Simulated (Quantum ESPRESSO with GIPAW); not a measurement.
# Chemical-shift anisotropy of ¹¹⁹Sn in Sn₂ClF₃

Sn₂ClF₃ in the cubic space group P2₁3. GIPAW with PBEsol, as programmed for Quantum ESPRESSO, gave the shielding tensors, after the atoms had been relaxed in the given cell. The plot shows what one of the Sn sites, Sn(2), would give in a powder that doesn't spin, from the shielding tensor alone; couplings to other nuclei are left out, and 7.9 ppm of broadening is added. No reference line is used, so all values count from the isotropic shift.

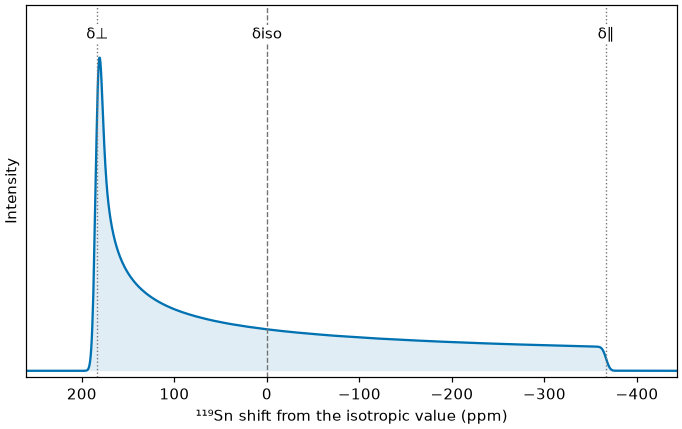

Sn(2) has three F at 2.14 Å. Two of the three principal shifts coincide, so the pattern has one high edge at δ⊥ = 183.4 ppm, where the field lies across the unique axis, and runs out at δ∥ = −366.7 ppm, where it lies along it. Far more crystallites have the axis across the field than along it, which is why the edge at δ⊥ is the high one. The span is 550.1 ppm and the skew 1.00. Fast spinning at the magic angle would gather all this into one line at zero, the mean of the three. Spin–orbit coupling, which Sn would call for, is left out. The run says nothing on whether this crystal structure is the stable one.

Unless a measurement is named, the values are calculated.

Wall times in the study that this comes from, which may hold more runs than are used here (PBEsol, Sn2ClF3, 24 atoms, k-mesh 4×4×4, cutoff 55 Ry), all on 4 MPI ranks of Arm Neoverse V2, shared host:

| program | run | wall time |
| --- | --- | --- |
| Quantum ESPRESSO's pw.x | SCF | 2.2 min |
| Quantum ESPRESSO's gipaw.x | NMR shieldings | 32 min |

Each time is that of one step. Some steps read the files of earlier runs, which need not all be listed here.

[This study's Quantum ESPRESSO runs used a patched development version (8.0dev).]
